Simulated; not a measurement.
System: BaC2 (Cmce), space group Cmce.

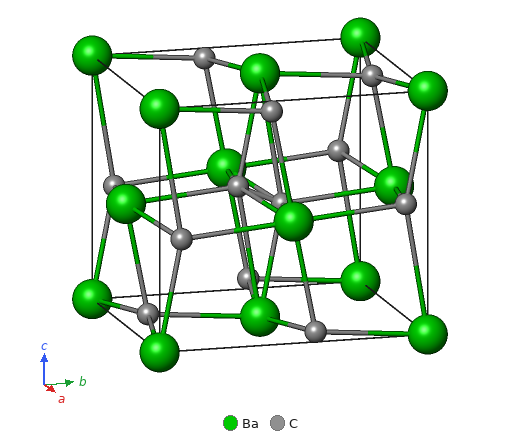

The structure (barium green, carbon grey). Some periodic images of atoms are drawn too.

```cif
data_structure
_symmetry_space_group_name_H-M 'P 1'
_symmetry_Int_Tables_number 1
_cell_length_a 4.6324
_cell_length_b 4.6324
_cell_length_c 6.2810
_cell_angle_alpha 90.000
_cell_angle_beta 90.000
_cell_angle_gamma 98.341
_cell_volume 133.36
loop_
_atom_site_label
_atom_site_type_symbol
_atom_site_fract_x
_atom_site_fract_y
_atom_site_fract_z
_atom_site_occupancy
Ba1 Ba 0.00000 0.00000 0.00000 1
Ba2 Ba 0.50000 0.50000 0.50000 1
C3 C 0.91800 0.08200 0.45856 1
C4 C 0.41800 0.58200 0.04144 1
C5 C 0.58200 0.41800 0.95856 1
C6 C 0.08200 0.91800 0.54144 1
```

Level of theory: DFT PBEsol, scalar-relativistic, plane waves, PAW. Run with cutoff 420 eV, 6×6×4 k-mesh, fixed occupations. Spin-orbit coupling is left out, which can matter for the heavy elements here.

Question: Predict the static dielectric tensor (ions relaxed, fixed cell).

The orthorhombic system has no axis of order above two, so three different principal values are allowed. Polar modes add to the electronic screening, so the static value lies above ε∞ (3.75 on average), here by 7.63. The principal values of the static dielectric tensor (ions relaxed, fixed cell) are 10.33, 11.69 and 12.12.

Static dielectric tensor (ions relaxed, fixed cell):

```
12.12  0.00  0.00
 0.00 10.33  0.00
 0.00  0.00 11.69
```

The run (DFPT phonons and Raman tensors, PBEsol, BaC2, 6 atoms, k-mesh 6×6×4, cutoff 420 eV) took 5.1 min on 4 threads of Arm Neoverse V2, shared host.

[Logs are printed without paths, hosts, clocks, repeated set-up lines and the standing remarks that a program may print on its own settings, such as how far it seeks lower states.]

[Hosts, paths, dates, database ids (printed as entryN), source tags and the programs' standing remarks are cut or masked in the printed files.]
